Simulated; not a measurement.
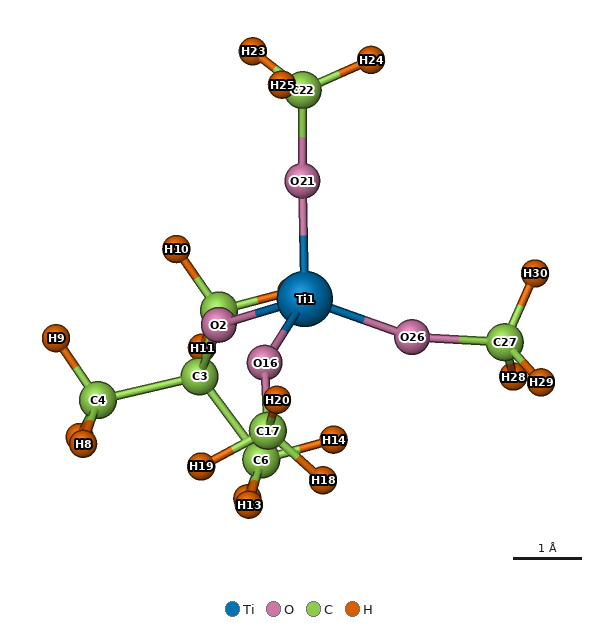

**Figure 1.** The structure (ball-and-stick view, seen at a tilt; atoms are numbered from 1 in the order of the input). Sticks mark near contacts. Bond lengths as drawn: C–C 1.53 to 1.58 Å, C–H 1.11 to 1.12 Å, C–O 1.39 to 1.41 Å and O–Ti 1.75 to 1.87 Å.

## Run report: C$_{7}$H$_{18}$O$_{4}$Ti (charge +1), single-point calculation

System: C$_{7}$H$_{18}$O$_{4}$Ti (Ti(OtBu)(OMe)3), charge +1, multiplicity 2.
Method: UKS PBE-D4/def2-SVP.

The geometry comes from this level: PBE-D4/def2-SVP.

## The input
```yaml
crystal:
  periodic: [false, false, false]
  atoms:
    - {symbol: Ti, position_ang: [-0.176439, 0.735442, -0.846816]}
    - {symbol: O, position_ang: [0.571031, 0.183420, 0.774654]}
    - {symbol: C, position_ang: [0.674491, -0.861791, 1.697666]}
    - {symbol: C, position_ang: [2.094250, -0.841684, 2.292055]}
    - {symbol: C, position_ang: [-0.362268, -0.490868, 2.828417]}
    - {symbol: C, position_ang: [0.299155, -2.203149, 1.059566]}
    - {symbol: H, position_ang: [2.183649, -1.616153, 3.077980]}
    - {symbol: H, position_ang: [2.832833, -1.053620, 1.493765]}
    - {symbol: H, position_ang: [2.325560, 0.146217, 2.733673]}
    - {symbol: H, position_ang: [-0.116404, 0.495177, 3.263320]}
    - {symbol: H, position_ang: [-0.286615, -1.275212, 3.606978]}
    - {symbol: H, position_ang: [-1.385503, -0.475254, 2.408147]}
    - {symbol: H, position_ang: [1.011985, -2.442859, 0.244178]}
    - {symbol: H, position_ang: [-0.723668, -2.171128, 0.635034]}
    - {symbol: H, position_ang: [0.343344, -3.016325, 1.809045]}
    - {symbol: O, position_ang: [1.191985, 0.544579, -2.018642]}
    - {symbol: C, position_ang: [1.861904, -0.018459, -3.100207]}
    - {symbol: H, position_ang: [1.353177, -0.929041, -3.483693]}
    - {symbol: H, position_ang: [2.907760, -0.266617, -2.799238]}
    - {symbol: H, position_ang: [1.950017, 0.737405, -3.916944]}
    - {symbol: O, position_ang: [-0.654331, 2.435299, -0.689715]}
    - {symbol: C, position_ang: [-0.993176, 3.791201, -0.714619]}
    - {symbol: H, position_ang: [-0.785806, 4.246722, 0.279755]}
    - {symbol: H, position_ang: [-2.067208, 3.924559, -0.961922]}
    - {symbol: H, position_ang: [-0.369540, 4.325839, -1.466068]}
    - {symbol: O, position_ang: [-1.519528, -0.307180, -1.280107]}
    - {symbol: C, position_ang: [-2.785662, -0.794986, -1.655591]}
    - {symbol: H, position_ang: [-3.069657, -1.642105, -0.995101]}
    - {symbol: H, position_ang: [-2.751917, -1.162382, -2.703042]}
    - {symbol: H, position_ang: [-3.553438, 0.002933, -1.572556]}
basis:
  gaussian: {orbitals: def2-SVP, initial_orbitals: start.molden}
total_charge: 1
magnetization: {spin_polarized: true, initial_magnetization: 1}
hamiltonian: {xc: pbe, dispersion: d4}
scf: {omitted_lower_state_checks: [starts]}
output: {orbitals: {seedname: orbitals}}
```

Machine: 4 threads of Arm Neoverse V2, 23 GiB of memory available, shared host.

Launched with:
```bash
dft run in.yaml --threads 4 --pin off --events-out ev --progress --plain --max-ram 6963MiB
```

## What the program printed
```
Functional definition: PBE
  name "PBE"
  cite "Perdew, Burke & Ernzerhof, Phys. Rev. Lett. 77, 3865 (1996) doi:10.1103/PhysRevLett.77.3865"
  parent pbe
  parameter kappa = 0.804
  parameter beta = 0.06672455060314922
  exchange = pbe_x(kappa = kappa, mu = beta*pi^2/3)
  correlation = pbe_c(beta = beta)
these checks for a lower state are left out or cut short: starts
3102 factors; their error is unknown
mean field evaluation 1: about -38814.2176 eV, gradient 7.7e0 eV
mean field evaluation 2: about -38814.5717 eV, gradient 5.4e-1 eV
mean field evaluation 4: about -38814.4725 eV, gradient 1.1e-1 eV
mean field evaluation 8: about -38814.4726 eV, gradient 4.8e-5 eV
mean field evaluation 16: about -38814.4726 eV, gradient 9.4e-6 eV
mean field -38814.47261522 eV, -1426.4055592148 hartree, gradient 9.6e-7 eV, S^2 0.755649; 0 other end points of the search recorded, 0 dependent functions left out
reference -38814.47269617 eV, -1426.4055621896 hartree; 57, 56 occupied and 218, 219 virtual orbitals, 3102 factors
Total energy: -38815.17561255 eV, -1426.4313938901 hartree
Checks for a lower state left out: starts
```

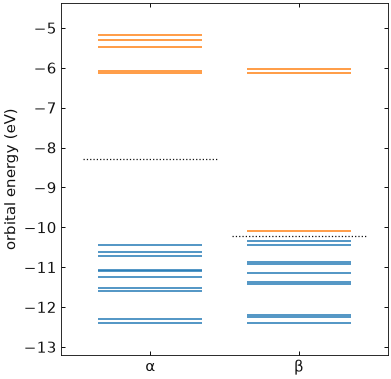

**Figure 2.** Orbital energies near the frontier for α and β spins; the dotted line parts filled from empty levels, and levels within 0.02 eV of each other stand side by side. α: highest filled −10.44 eV, lowest empty −6.13 eV, 4.31 eV apart; β: highest filled −10.34 eV, lowest empty −10.09 eV, 0.25 eV apart.

## Results in brief

| quantity | value |
| --- | --- |
| outcome | converged |
| total energy | −38815.1756 eV |
| mean-field energy | −38814.4727 eV |
| dispersion energy | −0.7029 eV |
| ⟨S²⟩ | 0.756 |
| SCF solution under orbital rotations | stable |
| HOMO (either spin) | −10.34 eV |
| LUMO (either spin) | −10.09 eV |
| wall time | 14 s (CPU time 51 s) |
| peak memory | 0.83 GiB |
